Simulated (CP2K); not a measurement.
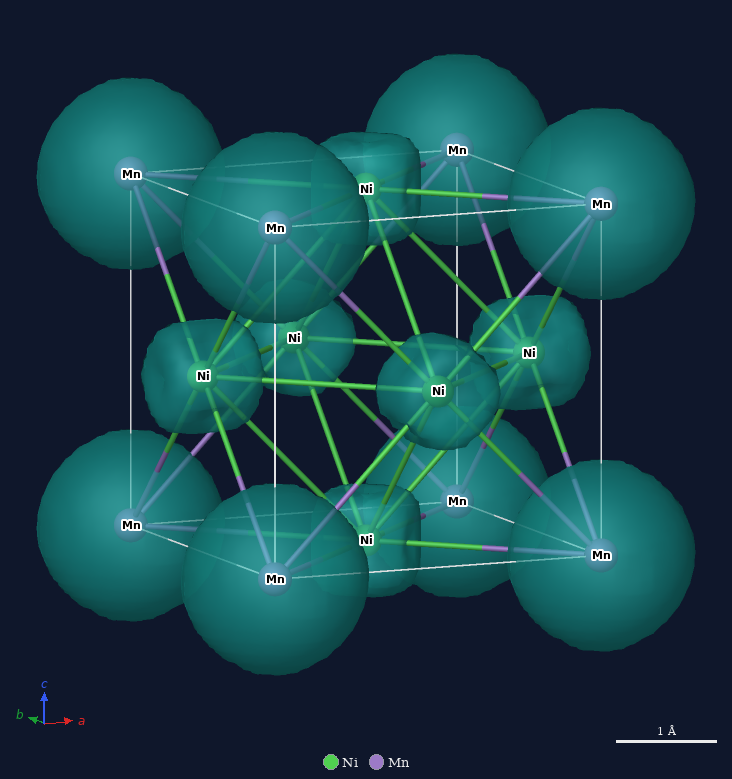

Figure. MnNi3. Isosurface of the spin density (up minus down) at +0.15 e/Å³ (teal), seen slightly off an axis. Sticks mark near contacts.

Space group Pm-3m; computed pressure about −20 GPa in this cell; spin-polarised.

These are results of Kohn-Sham DFT of a periodic cell, LDA, GTH-PADE with UZH-DZVP basis (short-range sets on d metals) (CP2K 2026.2), not measurements.

In a pseudopotential calculation such maps are meaningful between the atoms, not at the nuclei.

> Where is the spin, and how is it ordered?

The spin density sits on Mn: +3.5 μB in one cell of 4 atoms, with smaller moments on other sites: Ni (up to +0.47 μB): parallel moments (a ferromagnetic arrangement) in this solution. The cell of the calculation (4 atoms) carries 4.9 μB of net spin moment.

Timing: the LDA single point behind this (4 atoms in its input) took 12 min of wall time on one thread of Arm Neoverse V2. Command: `OMP_NUM_THREADS=1 cp2k.psmp -i mnni3_scf.inp -o mnni3_scf.out`. The host was shared with other jobs, which can slow a run.
